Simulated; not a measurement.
# Pt_Si in Si₃N₄: formation energy and charge states

Pt on a Si site (Pt_Si) in Si₃N₄ (P6₃/m), in a supercell of 126 atoms. The total energies were computed with PBEsol. Formation energies are given with chemical potentials of the pure elements. For Si that is the Si-rich limit. Other conditions shift all charge states alike, by an amount that depends on the compounds of Pt too. The solid line is the lowest formation energy, dotted lines continue each charge state, and the slope is the charge.

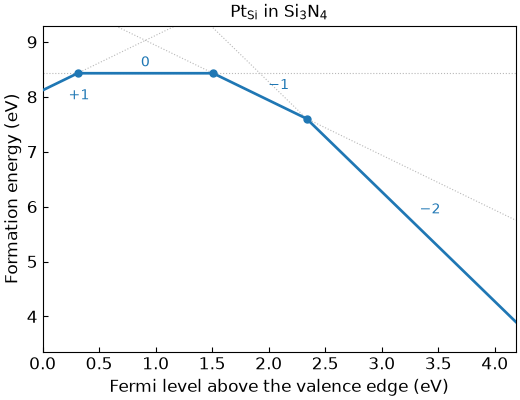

## Exercises

1. Which charge state is the lowest with the Fermi level 0.8 eV above the valence edge, and what does the defect cost there?
2. Where is the level ε(−1/−2)?
3. Does it act as a donor or an acceptor when the Fermi level is in the middle of the gap?

## Answers

1. 0, at 8.43 eV.
2. 2.33 eV above the valence edge, which is 1.85 eV below the conduction edge.
3. As an acceptor: it is negatively charged.

Charge states from +1 to −2 were run. Charged states carry corrections for the periodic images and the potential's zero, of up to 0.40 eV. The gap of 4.19 eV is that of PBEsol, which is as a rule too small; with a hybrid functional levels can move by an eV or more too. The chemical potential of Pt is that of the pure element; where a compound with the host's elements holds it more firmly, the true limit is lower, which raises all these energies alike and leaves the levels alone.

Wall times in the study that this comes from, which may hold more runs than are used here, all on 4 threads of Arm Neoverse V1, shared host:

| run | level | formula | atoms | charge | k-mesh | cutoff | runs | wall time |
| --- | --- | --- | --- | --- | --- | --- | --- | --- |
| relaxation of atoms | PBEsol | Si53PtN72 | 126 | -2 to 0 | 1×1×1 | 420 eV | 2 | 6.1 to 8.7 min each |
| relaxation of atoms | PBEsol, spin-polarised | Si53PtN72 | 126 | -2 to +1 | 1×1×1 | 420 eV | 5 | 15 to 24 min each |
| relaxation of atoms | PBEsol | Si3N4 | 42 | 0 | 1×1×3 | 420 eV | 1 | 13 s |
| SCF and bands | PBEsol | Si3N4 | 14 | 0 | 4×4×9 | 420 eV | 2 | 14 s each |
| SCF, from a saved state | PBEsol | Si53PtN72 | 126 | -2 to 0 | 2×2×2 | 420 eV | 7 | 3.7 to 5.2 min each |
| SCF and fields at the nuclei, from a saved state | PBEsol, spin-polarised | Si53PtN72 | 126 | -2 to +1 | 2×2×2 | 420 eV | 5 | 8 to 10 min each |
| SCF | PBEsol | Si3N4 | 42 | 0 | 2×2×6 | 420 eV | 1 | 21 s |
| place-levels (post-processing) | PBEsol | Si53PtN72 | 126 | 0 | – | – | 1 | 1.2 s |

Each time is that of one step. Some steps read the files of earlier runs, which need not all be listed here.
